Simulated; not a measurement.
# HfS₂: crystal structure

HfS₂, trigonal, space group P3̄m1 (No. 164), with a = 3.557 Å and c = 5.684 Å. This is the relaxed structure, by LDA.

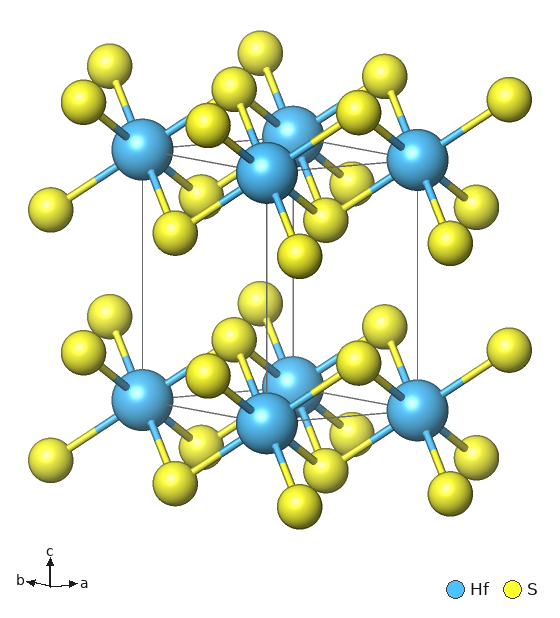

The frame is the conventional cell. Atoms beyond the cell are drawn where they complete the neighbours of those inside.

**By how many S atoms is Hf surrounded, and in which shape?** Six S, at the corners of a regular octahedron, 2.51 Å away.

**And seen from S: to which atoms is it bound?** To three Hf.

**Which formula do these two numbers give?** Each Hf has 6 bonds to S and each S has 3 to Hf, so there are 6/3 = 2 S for each Hf: HfS₂.

Measured cost: 19 s on 4 threads of Arm Neoverse N1, shared host (cell relaxation, LDA, HfS2, 3 atoms, k-mesh 9×9×4, cutoff 420 eV).
